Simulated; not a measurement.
# Monolayer AlClO as photoemission might map it

A single sheet of AlClO, cut from the crystal (space group Pmmn), with relaxed atoms (a = 3.122 Å and b = 3.622 Å in the plane). On the left, the states along lines of the zone; on the right, cuts at fixed wave vector, each scaled to its own maximum. Taken from a PBEsol calculation by the program (a plane-wave cutoff of 420 eV and 8 × 8 × 1 k-points). Zero is the highest filled state on the path.

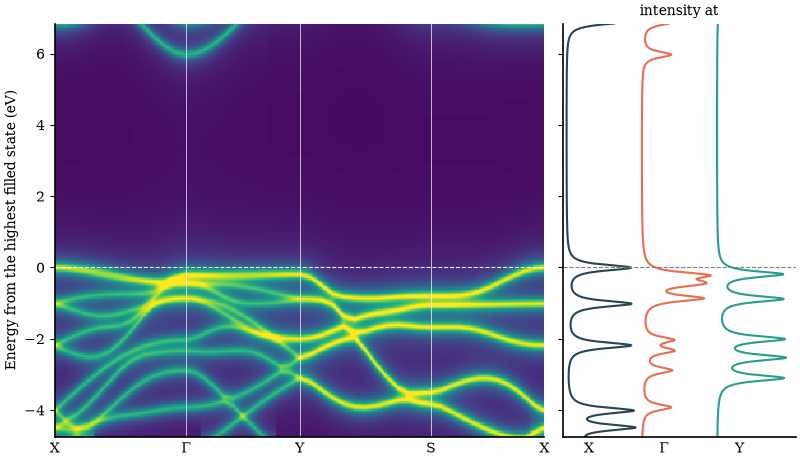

The highest filled state on the path lies at X, the lowest empty one at Γ: an indirect gap of 5.97 eV, with 6.18 eV for the smallest vertical step, at Γ. The curve at Y has its uppermost filled peaks at −0.19, −0.89, −2.01 and −2.53 eV.

For this picture levels are drawn 200 meV wide (full width at half height), and joined by number between the computed points, so a crossing can look like a narrow gap; bright means much weight. Intensities here are pure spectral weight; light polarisation and matrix elements would change them. Photoemission itself sees only the part below zero. Whether AlClO takes this crystal structure at room conditions isn't tested here. Gaps from this functional are too small as a rule. Spin–orbit coupling is left out.

Run time: 22 s on 2 threads of Intel Xeon Platinum 8375C at 2.90GHz (Ice Lake), shared host (SCF, states at listed k-points, fields at the nuclei and DOS, PBEsol, AlClO, 6 atoms, k-mesh 8×8×1, cutoff 420 eV).
